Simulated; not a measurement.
# C10H18: a spread of methods and bases

How do the results and run time of C10H18 respond when the settings are drawn wide?

The runs use an electronic-structure code, Gaussian basis; the settings change from run to run.

## (1) The relaxed structure

The geometry comes from an earlier relaxation with PBE0-D4 in a triple-zeta def2 set; it is a stationary point, not always the lowest conformer.

SMILES `C1CCC2(CC1)CCCC2`, 28 atoms, charge 0, spin multiplicity 1.

Atoms are counted from 1 here; the program's logs count them from 0.

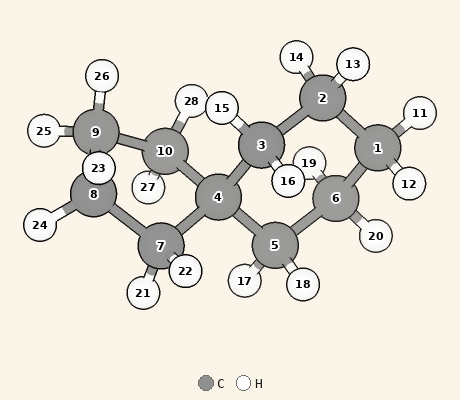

The structure; carbon grey, hydrogen white; atoms are numbered from 1 in the order of the file.

## (2) LC-wPBE/6-31G

Set apart from the defaults: high accuracy.

The input, in.yaml:

```yaml
crystal:
  periodic: [false, false, false]
  atoms:
    - {symbol: C, position_ang: [-1.283464, -1.566931, -1.713377]}
    - {symbol: C, position_ang: [-0.444811, -2.010038, -0.523624]}
    - {symbol: C, position_ang: [-0.505746, -0.992604, 0.607450]}
    - {symbol: C, position_ang: [-0.110141, 0.423453, 0.168429]}
    - {symbol: C, position_ang: [-0.953806, 0.827010, -1.036781]}
    - {symbol: C, position_ang: [-0.879556, -0.175712, -2.179651]}
    - {symbol: C, position_ang: [-0.270445, 1.406196, 1.331572]}
    - {symbol: C, position_ang: [0.952292, 1.188514, 2.227816]}
    - {symbol: C, position_ang: [2.045365, 0.619796, 1.297037]}
    - {symbol: C, position_ang: [1.400191, 0.525895, -0.090396]}
    - {symbol: H, position_ang: [-1.195098, -2.286752, -2.532700]}
    - {symbol: H, position_ang: [-2.341572, -1.553291, -1.421533]}
    - {symbol: H, position_ang: [-0.782529, -2.986014, -0.161818]}
    - {symbol: H, position_ang: [0.594243, -2.147794, -0.844914]}
    - {symbol: H, position_ang: [0.122641, -1.320169, 1.441684]}
    - {symbol: H, position_ang: [-1.532639, -0.953894, 0.993171]}
    - {symbol: H, position_ang: [-0.641847, 1.820620, -1.377861]}
    - {symbol: H, position_ang: [-1.999740, 0.922514, -0.716285]}
    - {symbol: H, position_ang: [0.142681, -0.207116, -2.575175]}
    - {symbol: H, position_ang: [-1.519680, 0.149421, -3.005429]}
    - {symbol: H, position_ang: [-0.265251, 2.425668, 0.929224]}
    - {symbol: H, position_ang: [-1.219130, 1.274213, 1.859294]}
    - {symbol: H, position_ang: [0.723900, 0.481404, 3.028641]}
    - {symbol: H, position_ang: [1.265224, 2.114259, 2.714624]}
    - {symbol: H, position_ang: [2.940213, 1.245182, 1.280522]}
    - {symbol: H, position_ang: [2.366937, -0.366402, 1.640525]}
    - {symbol: H, position_ang: [1.592175, 1.442889, -0.658694]}
    - {symbol: H, position_ang: [1.799582, -0.300313, -0.681754]}
basis:
  gaussian: {orbitals: 6-31G}
hamiltonian: {xc: {name: LC-wPBE}}
accuracy: high
output: {forces: true}
```

Run with:

```bash
> dft run in.yaml --threads 4 --pin off --events-out ev --progress --plain --max-ram 66560MiB --backend cpu
```

Output, cut to the lines that bear on the results:

```text
Functional definition: LC-wPBE
  name "LC-wPBE"
  cite "Vydrov & Scuseria, J. Chem. Phys. 125, 234109 (2006) doi:10.1063/1.2409292"
  cite "Heyd & Scuseria, J. Chem. Phys. 120, 7274 (2004) doi:10.1063/1.1668634"
  cite "Ernzerhof & Perdew, J. Chem. Phys. 109, 3313 (1998) doi:10.1063/1.476928"
  cite "Perdew, Burke & Ernzerhof, Phys. Rev. Lett. 77, 3865 (1996) doi:10.1103/PhysRevLett.77.3865"
  parent pbe
[...]
3625 factors; integrals over basis functions are off by at most 9.1e-9 eV
1022 factors; integrals over basis functions are off by at most 1.9e-9 eV
[...]
mean field -10655.88480592 eV, -391.5965437994 hartree, gradient 4.1e-8 eV, S^2 0.000000; 0 other end points of the search recorded, 0 dependent functions left out
[...]
reference -10655.88480592 eV, -391.5965437994 hartree; 39, 39 occupied and 87, 87 virtual orbitals, 3625 factors
Total energy: -10655.88480592 eV, -391.5965437994 hartree
Atom 0 at    -1.283464    -1.566931    -1.713377 Å, force    -0.198186    -0.110892    -0.070289 eV/Å
Atom 1 at    -0.444811    -2.010038    -0.523624 Å, force     0.148033    -0.164577    -0.006680 eV/Å
Atom 2 at    -0.505746    -0.992604     0.607450 Å, force    -0.080755    -0.032987     0.173261 eV/Å
Atom 3 at    -0.110141     0.423453     0.168429 Å, force     0.045639    -0.071928    -0.012072 eV/Å
Atom 4 at    -0.953806     0.827010    -1.036781 Å, force    -0.146206     0.182339    -0.023336 eV/Å
[...]
Atom 12 at    -0.782529    -2.986014    -0.161818 Å, force    -0.031756    -0.045204     0.016157 eV/Å
Atom 13 at     0.594243    -2.147794    -0.844914 Å, force     0.044525    -0.006234    -0.017004 eV/Å
Atom 14 at     0.122641    -1.320169     1.441684 Å, force     0.056512    -0.008552     0.044392 eV/Å
Atom 15 at    -1.532639    -0.953894     0.993171 Å, force    -0.065359     0.005186     0.012315 eV/Å
Atom 16 at    -0.641847     1.820620    -1.377861 Å, force     0.025826     0.047710    -0.025611 eV/Å
Atom 17 at    -1.999740     0.922514    -0.716285 Å, force    -0.052469    -0.001311     0.027211 eV/Å
Atom 18 at     0.142681    -0.207116    -2.575175 Å, force     0.050209    -0.001636    -0.017193 eV/Å
Atom 19 at    -1.519680     0.149421    -3.005429 Å, force    -0.039621     0.014435    -0.033075 eV/Å
Atom 20 at    -0.265251     2.425668     0.929224 Å, force     0.001683     0.063042    -0.017743 eV/Å
Atom 21 at    -1.219130     1.274213     1.859294 Å, force    -0.044180    -0.023414     0.033380 eV/Å
Atom 22 at     0.723900     0.481404     3.028641 Å, force    -0.021350    -0.050599     0.050197 eV/Å
Atom 23 at     1.265224     2.114259     2.714624 Å, force     0.024825     0.061266     0.009098 eV/Å
Atom 24 at     2.940213     1.245182     1.280522 Å, force     0.038857     0.055659    -0.002070 eV/Å
Atom 25 at     2.366937    -0.366402     1.640525 Å, force     0.016060    -0.066878     0.019200 eV/Å
Atom 26 at     1.592175     1.442889    -0.658694 Å, force     0.015761     0.062206    -0.030023 eV/Å
Atom 27 at     1.799582    -0.300313    -0.681754 Å, force     0.014558    -0.062194    -0.022300 eV/Å
Dipole moment:     0.005323    -0.008088    -0.000780 e Å
```

Wall time 11 s (4 threads of AMD EPYC 7R13, shared host).

Largest force 0.238 eV/Å, dipole 0.05 D.

## (3) BHLYP/pcseg-2

This run has D3(BJ) dispersion, the search for lower states set to off.

in.yaml, as its differences from that of step 2:

```diff
@@ -32,5 +32,5 @@
 basis:
-  gaussian: {orbitals: 6-31G}
-hamiltonian: {xc: {name: LC-wPBE}}
-accuracy: high
+  gaussian: {orbitals: pcseg-2}
+hamiltonian: {xc: {name: BHLYP}, dispersion: d3bj}
+scf: {lower_state_search: off}
 output: {forces: true}
```

Run with:

```bash
> dft run in.yaml --threads 4 --pin off --events-out ev --progress --plain --max-ram 66560MiB --backend cuda --devices 0, --max-vram 37GiB
```

Output, cut to the lines that bear on the results:

```text
Functional definition: BHLYP
  name "BHLYP"
  cite "Becke, J. Chem. Phys. 98, 1372 (1993) doi:10.1063/1.464304"
  cite "Becke, Phys. Rev. A 38, 3098 (1988) doi:10.1103/PhysRevA.38.3098"
  cite "Lee, Yang & Parr, Phys. Rev. B 37, 785 (1988) doi:10.1103/PhysRevB.37.785"
[...]
2796 factors; their error is unknown
[...]
mean field -10661.35719104 eV, -391.7976502434 hartree, gradient 4.2e-6 eV, S^2 0.000000; 0 other end points of the search recorded, 0 dependent functions left out
[...]
reference -10661.35746078 eV, -391.7976601559 hartree; 39, 39 occupied and 513, 513 virtual orbitals, 2796 factors
Total energy: -10662.41593903 eV, -391.8365585142 hartree
Atom 0 at    -1.283464    -1.566931    -1.713377 Å, force    -0.221616    -0.161975    -0.120250 eV/Å
Atom 1 at    -0.444811    -2.010038    -0.523624 Å, force     0.172870    -0.263650     0.008840 eV/Å
[...]
Atom 20 at    -0.265251     2.425668     0.929224 Å, force     0.002339    -0.316671     0.138702 eV/Å
Atom 21 at    -1.219130     1.274213     1.859294 Å, force     0.300351     0.042025    -0.158226 eV/Å
Atom 22 at     0.723900     0.481404     3.028641 Å, force     0.070343     0.217189    -0.258040 eV/Å
Atom 23 at     1.265224     2.114259     2.714624 Å, force    -0.094640    -0.285491    -0.158939 eV/Å
Atom 24 at     2.940213     1.245182     1.280522 Å, force    -0.284298    -0.188085     0.004625 eV/Å
Atom 25 at     2.366937    -0.366402     1.640525 Å, force    -0.108992     0.310302    -0.109762 eV/Å
Atom 26 at     1.592175     1.442889    -0.658694 Å, force    -0.050951    -0.285439     0.186207 eV/Å
Atom 27 at     1.799582    -0.300313    -0.681754 Å, force    -0.126527     0.275181     0.199914 eV/Å
Dipole moment:     0.001026    -0.012308    -0.009006 e Å
Checks for a lower state left out: stability, starts, cluster_reference, orbital_swaps, neighbouring_geometries, increment
```

Wall time 9 s (1 × H100 (card shared with other runs) with 4 threads of AMD EPYC 7R13, shared host).

Largest force 0.363 eV/Å, dipole 0.07 D.

## (4) RPBE/cc-pVTZ

Options: D3(BJ) dispersion.

in.yaml, as its differences from that of step 3:

```diff
@@ -32,5 +32,4 @@
 basis:
-  gaussian: {orbitals: pcseg-2}
-hamiltonian: {xc: {name: BHLYP}, dispersion: d3bj}
-scf: {lower_state_search: off}
+  gaussian: {orbitals: cc-pVTZ}
+hamiltonian: {xc: {name: RPBE}, dispersion: d3bj}
 output: {forces: true}
```

Same command.

Output, cut to the lines that bear on the results:

```text
Functional definition: RPBE
  name "RPBE"
  cite "Hammer, Hansen & Nørskov, Phys. Rev. B 59, 7413 (1999) doi:10.1103/PhysRevB.59.7413"
  cite "Perdew, Burke & Ernzerhof, Phys. Rev. Lett. 77, 3865 (1996) doi:10.1103/PhysRevLett.77.3865"
[...]
2720 factors; their error is unknown
[...]
mean field -10668.36830405 eV, -392.0553038940 hartree, gradient 3.7e-5 eV, S^2 0.000000; 0 other end points of the search recorded, 0 dependent functions left out
[...]
reference -10668.36836696 eV, -392.0553062061 hartree; 39, 39 occupied and 513, 513 virtual orbitals, 2720 factors
Total energy: -10671.87274778 eV, -392.1840898259 hartree
Atom 0 at    -1.283464    -1.566931    -1.713377 Å, force    -0.108411    -0.077456    -0.055816 eV/Å
Atom 1 at    -0.444811    -2.010038    -0.523624 Å, force     0.092654    -0.101046     0.004931 eV/Å
[...]
Atom 18 at     0.142681    -0.207116    -2.575175 Å, force     0.174696    -0.009935    -0.044199 eV/Å
Atom 19 at    -1.519680     0.149421    -3.005429 Å, force    -0.128668     0.061026    -0.155394 eV/Å
Atom 20 at    -0.265251     2.425668     0.929224 Å, force     0.012219     0.163736    -0.078760 eV/Å
Atom 21 at    -1.219130     1.274213     1.859294 Å, force    -0.160631    -0.038616     0.081909 eV/Å
Atom 22 at     0.723900     0.481404     3.028641 Å, force    -0.047962    -0.136333     0.130211 eV/Å
Atom 23 at     1.265224     2.114259     2.714624 Å, force     0.061979     0.177987     0.082250 eV/Å
Atom 24 at     2.940213     1.245182     1.280522 Å, force     0.162193     0.125130    -0.005599 eV/Å
Atom 25 at     2.366937    -0.366402     1.640525 Å, force     0.041675    -0.180686     0.055810 eV/Å
Atom 26 at     1.592175     1.442889    -0.658694 Å, force     0.014761     0.157301    -0.083626 eV/Å
Atom 27 at     1.799582    -0.300313    -0.681754 Å, force     0.039722    -0.137639    -0.088434 eV/Å
Dipole moment:     0.001150    -0.014114    -0.009170 e Å
```

It took 10 s on 1 × H100 (card shared with other runs) with 4 threads of AMD EPYC 7R13, shared host.

Largest force 0.211 eV/Å, dipole 0.08 D.

## (5) r2SCAN0/def2-mTZVPP

Set apart from the defaults: multiplicity 3, D3(BJ) dispersion.

in.yaml, as its differences from that of step 4:

```diff
@@ -32,4 +32,4 @@
 basis:
-  gaussian: {orbitals: cc-pVTZ}
-hamiltonian: {xc: {name: RPBE}, dispersion: d3bj}
-output: {forces: true}
+  gaussian: {orbitals: def2-mTZVPP}
+magnetization: {spin_polarized: true, initial_magnetization: 2}
+hamiltonian: {xc: {name: r2SCAN0}, dispersion: d3bj}
```

Same command.

Output, cut to the lines that bear on the results:

```text
Warning: the engine holds no damping parameters fitted to this dispersion correction and functional, so the run takes those fitted to r2scan0 beside the three-body term, which d3bj leaves out (hamiltonian.dispersion, under Limitations)
Functional definition: r2SCAN0
  name "r2SCAN0"
  cite "Bursch, Neugebauer, Ehlert & Grimme, J. Chem. Phys. 156, 134105 (2022) doi:10.1063/5.0086040"
  cite "Furness, Kaplan, Ning, Perdew & Sun, J. Phys. Chem. Lett. 11, 8208 (2020) doi:10.1021/acs.jpclett.0c02405"
  cite "Furness, Kaplan, Ning, Perdew & Sun, J. Phys. Chem. Lett. 11, 9248 (2020) doi:10.1021/acs.jpclett.0c03077"
  parent r2scan
[...]
2884 factors; their error is unknown
[...]
mean field -10651.10537631 eV, -391.4209030010 hartree, gradient 6.8e-6 eV, S^2 2.005784; 8 other end points of the search recorded, 0 dependent functions left out
reference -10651.10538857 eV, -391.4209034514 hartree; 40, 38 occupied and 240, 242 virtual orbitals, 2884 factors
Total energy: -10651.39654637 eV, -391.4316033032 hartree
```

Run time: 18 s. Hardware: 1 × H100 (card shared with other runs) with 4 threads of AMD EPYC 7R13, shared host.

⟨S²⟩ 2.006.

## (6) B2GP-PLYP/x2c-TZVPPall

This run has a point charge of 2.00 e beside it, the search for lower states set to light.

in.yaml, as its differences from that of step 5:

```diff
@@ -32,4 +32,5 @@
 basis:
-  gaussian: {orbitals: def2-mTZVPP}
-magnetization: {spin_polarized: true, initial_magnetization: 2}
-hamiltonian: {xc: {name: r2SCAN0}, dispersion: d3bj}
+  gaussian: {orbitals: x2c-TZVPPall, point_charges: [{charge: 2.00, position_ang: [5.559, 0.879, 0.582]}]}
+hamiltonian: {xc: {name: B2GP-PLYP}}
+scf: {lower_state_search: light}
+output: {forces: true}
```

Launched as before.

Output, cut to the lines that bear on the results:

```text
Functional definition: B2GP-PLYP
  name "B2GP-PLYP"
  cite "Karton, Tarnopolsky, Lamère, Schatz & Martin, J. Phys. Chem. A 112, 12868 (2008) doi:10.1021/jp801805p"
  cite "Becke, Phys. Rev. A 38, 3098 (1988) doi:10.1103/PhysRevA.38.3098"
  cite "Lee, Yang & Parr, Phys. Rev. B 37, 785 (1988) doi:10.1103/PhysRevB.37.785"
[...]
3273 factors; integrals over basis functions are off by at most 1.1e-3 eV
[...]
mean field -10642.02054517 eV, -391.0870416145 hartree, gradient 4.1e-6 eV, S^2 0.000000; 0 other end points of the search recorded, 0 dependent functions left out
10 core orbitals not correlated: weight in the atoms' cores, before any rotation towards them, 1.000 or more for the frozen orbitals, at most 0.000 for the correlated occupied ones
reference -10642.02071827 eV, -391.0870479757 hartree; 29, 29 occupied and 523, 523 virtual orbitals, 3273 factors
[...]
Atom 18 at     0.142681    -0.207116    -2.575175 Å, force    -0.105493    -0.000842    -0.008041 eV/Å
Atom 19 at    -1.519680     0.149421    -3.005429 Å, force     0.137891    -0.038206     0.175799 eV/Å
Atom 20 at    -0.265251     2.425668     0.929224 Å, force     0.001446    -0.146226     0.106533 eV/Å
Atom 21 at    -1.219130     1.274213     1.859294 Å, force     0.277960    -0.025929    -0.025982 eV/Å
Atom 22 at     0.723900     0.481404     3.028641 Å, force     0.196821     0.058088    -0.198961 eV/Å
Atom 23 at     1.265224     2.114259     2.714624 Å, force    -0.047714    -0.147721    -0.085771 eV/Å
Atom 24 at     2.940213     1.245182     1.280522 Å, force     1.576981     0.705796    -0.242594 eV/Å
Atom 25 at     2.366937    -0.366402     1.640525 Å, force    -0.057066     0.002806     0.010047 eV/Å
Atom 26 at     1.592175     1.442889    -0.658694 Å, force    -0.107647    -0.037043     0.086896 eV/Å
Atom 27 at     1.799582    -0.300313    -0.681754 Å, force    -0.083483    -0.005081     0.038347 eV/Å
Dipole moment:    -1.335689    -0.215702    -0.101996 e Å
```

Wall time 18 s (1 × H100 (card shared with other runs) with 4 threads of AMD EPYC 7R13, shared host); peak host memory 4.7 GiB.

Largest force 1.745 eV/Å, dipole 6.52 D.

## (7) BLYP/def2-SVPD

Set apart from the defaults: multiplicity 3.

in.yaml, as its differences from that of step 6:

```diff
@@ -32,5 +32,5 @@
 basis:
-  gaussian: {orbitals: x2c-TZVPPall, point_charges: [{charge: 2.00, position_ang: [5.559, 0.879, 0.582]}]}
-hamiltonian: {xc: {name: B2GP-PLYP}}
-scf: {lower_state_search: light}
+  gaussian: {orbitals: def2-SVPD}
+magnetization: {spin_polarized: true, initial_magnetization: 2}
+hamiltonian: {xc: {name: BLYP}}
 output: {forces: true}
```

The command is unchanged.

Output, cut to the lines that bear on the results:

```text
Functional definition: BLYP
  name "BLYP"
  cite "Becke, Phys. Rev. A 38, 3098 (1988) doi:10.1103/PhysRevA.38.3098"
  cite "Lee, Yang & Parr, Phys. Rev. B 37, 785 (1988) doi:10.1103/PhysRevB.37.785"
[...]
2842 factors; their error is unknown
[...]
mean field -10643.51632160 eV, -391.1420103842 hartree, gradient 2.3e-6 eV, S^2 2.000875; 10 other end points of the search recorded, 0 dependent functions left out
[...]
reference -10643.51685084 eV, -391.1420298334 hartree; 40, 38 occupied and 304, 306 virtual orbitals, 2842 factors
Total energy: -10643.51685084 eV, -391.1420298334 hartree
Atom 0 at    -1.283464    -1.566931    -1.713377 Å, force    -0.647430    -0.503737     0.124314 eV/Å
Atom 1 at    -0.444811    -2.010038    -0.523624 Å, force     0.391567     1.336104    -0.476521 eV/Å
Atom 2 at    -0.505746    -0.992604     0.607450 Å, force    -1.279446    -0.872762     0.291762 eV/Å
[...]
Atom 18 at     0.142681    -0.207116    -2.575175 Å, force     0.355745     0.260723    -0.268085 eV/Å
Atom 19 at    -1.519680     0.149421    -3.005429 Å, force    -0.505989    -0.070301    -0.699659 eV/Å
Atom 20 at    -0.265251     2.425668     0.929224 Å, force     0.008835     0.458595    -0.517762 eV/Å
Atom 21 at    -1.219130     1.274213     1.859294 Å, force    -0.545683     0.044046     0.341912 eV/Å
Atom 22 at     0.723900     0.481404     3.028641 Å, force    -0.156577    -0.402171     0.616697 eV/Å
Atom 23 at     1.265224     2.114259     2.714624 Å, force     0.130560     0.624220     0.440797 eV/Å
Atom 24 at     2.940213     1.245182     1.280522 Å, force     0.475654     0.377502    -0.067679 eV/Å
Atom 25 at     2.366937    -0.366402     1.640525 Å, force     0.193888    -0.489723     0.222656 eV/Å
Atom 26 at     1.592175     1.442889    -0.658694 Å, force     0.113066     0.351751    -0.242286 eV/Å
Atom 27 at     1.799582    -0.300313    -0.681754 Å, force     0.070851    -0.485465    -0.381823 eV/Å
Dipole moment:    -0.044251     0.053964    -0.070116 e Å
```

It took 18 s on 1 × H100 (card shared with other runs) with 4 threads of AMD EPYC 7R13, shared host.

Largest force 1.850 eV/Å, dipole 0.48 D, ⟨S²⟩ 2.001.

## (8) r2SCAN50/def2-TZVP

Set apart from the defaults: atoms shaken by 0.15 Å, D3(BJ) dispersion.

The input, in.yaml:

```yaml
crystal:
  periodic: [false, false, false]
  atoms:
    - {symbol: C, position_ang: [-1.487577, -1.450799, -1.603355]}
    - {symbol: C, position_ang: [-0.434879, -1.827075, -0.609644]}
    - {symbol: C, position_ang: [-0.572206, -0.767593, 0.748889]}
    - {symbol: C, position_ang: [-0.383134, 0.405041, -0.004837]}
    - {symbol: C, position_ang: [-0.801136, 0.747090, -1.107731]}
    - {symbol: C, position_ang: [-1.036060, 0.061015, -2.092456]}
    - {symbol: C, position_ang: [-0.009781, 1.297261, 1.411180]}
    - {symbol: C, position_ang: [1.021320, 0.991237, 2.557237]}
    - {symbol: C, position_ang: [2.234968, 0.499154, 1.280103]}
    - {symbol: C, position_ang: [1.211321, 0.373501, 0.064113]}
    - {symbol: H, position_ang: [-1.579415, -2.349449, -2.629505]}
    - {symbol: H, position_ang: [-2.338876, -1.799871, -1.318001]}
    - {symbol: H, position_ang: [-0.557298, -3.224358, -0.198083]}
    - {symbol: H, position_ang: [0.334037, -2.150445, -0.509406]}
    - {symbol: H, position_ang: [0.066938, -1.335881, 1.735584]}
    - {symbol: H, position_ang: [-1.491092, -0.969932, 0.826434]}
    - {symbol: H, position_ang: [-0.566620, 1.935849, -1.347393]}
    - {symbol: H, position_ang: [-2.017610, 0.749947, -0.877210]}
    - {symbol: H, position_ang: [0.282248, -0.224063, -2.990064]}
    - {symbol: H, position_ang: [-1.636128, 0.246655, -3.037228]}
    - {symbol: H, position_ang: [-0.039897, 2.528139, 1.017113]}
    - {symbol: H, position_ang: [-1.134138, 1.338602, 1.778665]}
    - {symbol: H, position_ang: [0.457984, 0.284410, 3.280417]}
    - {symbol: H, position_ang: [1.265967, 1.918249, 2.617194]}
    - {symbol: H, position_ang: [3.020887, 1.119620, 1.399463]}
    - {symbol: H, position_ang: [2.446292, -0.310597, 1.638040]}
    - {symbol: H, position_ang: [1.516499, 1.548488, -0.664365]}
    - {symbol: H, position_ang: [2.011138, -0.200099, -0.812637]}
basis:
  gaussian: {orbitals: def2-TZVP}
hamiltonian: {xc: {name: r2SCAN50}, dispersion: d3bj}
```

Launched as before.

Output, cut to the lines that bear on the results:

```text
Warning: the engine holds no damping parameters fitted to this dispersion correction and functional, so the run takes those fitted to r2scan50 beside the three-body term, which d3bj leaves out (hamiltonian.dispersion, under Limitations)
Functional definition: r2SCAN50
  name "r2SCAN50"
  cite "Bursch, Neugebauer, Ehlert & Grimme, J. Chem. Phys. 156, 134105 (2022) doi:10.1063/5.0086040"
  cite "Furness, Kaplan, Ning, Perdew & Sun, J. Phys. Chem. Lett. 11, 8208 (2020) doi:10.1021/acs.jpclett.0c02405"
  cite "Furness, Kaplan, Ning, Perdew & Sun, J. Phys. Chem. Lett. 11, 9248 (2020) doi:10.1021/acs.jpclett.0c03077"
  parent r2scan
[...]
3002 factors; their error is unknown
[...]
mean field -10635.42872903 eV, -390.8447968392 hartree, gradient 8.6e-5 eV, S^2 0.000000; 0 other end points of the search recorded, 0 dependent functions left out
reference -10635.42873905 eV, -390.8447972074 hartree; 39, 39 occupied and 379, 379 virtual orbitals, 3002 factors
Total energy: -10635.76540742 eV, -390.8571695418 hartree
```

It took 6 s on 1 × H100 (card shared with other runs) with 4 threads of AMD EPYC 7R13, shared host.

(Part 1 of 2 ends here.)
